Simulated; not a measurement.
# H interstitial in AlP: how the atoms around it move

An H interstitial in AlP, a crystal with space group F4̄3m: neutral, in a supercell of 55 atoms whose total spin moment was set to 1 μB. The atoms were relaxed with r²SCAN.

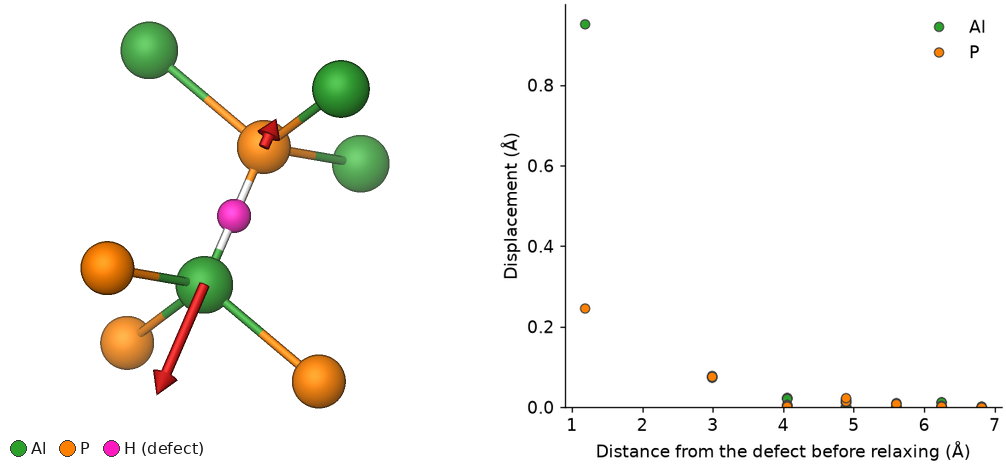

Left: the surroundings of the defect before relaxing, with arrows 2 times as long as the displacements. Right: how far each other atom moves.

The nearest neighbours of the H atom are one Al and one P. Their distance from it grows from 1.19 to 1.79 Å on average. They don't all do so alike: afterwards they lie between 1.42 and 2.15 Å away. The largest displacement of another atom is 0.95 Å; beyond 5.8 Å, half the shortest distance between a defect and its periodic image, no atom moves by more than 0.02 Å.

Cost of the run (relaxation of atoms, r2SCAN, spin-polarised, Al27P27H, 55 atoms, k-mesh 2×2×2, cutoff 500 eV): 21 min of wall time on 4 threads of Arm Neoverse V1, shared host.
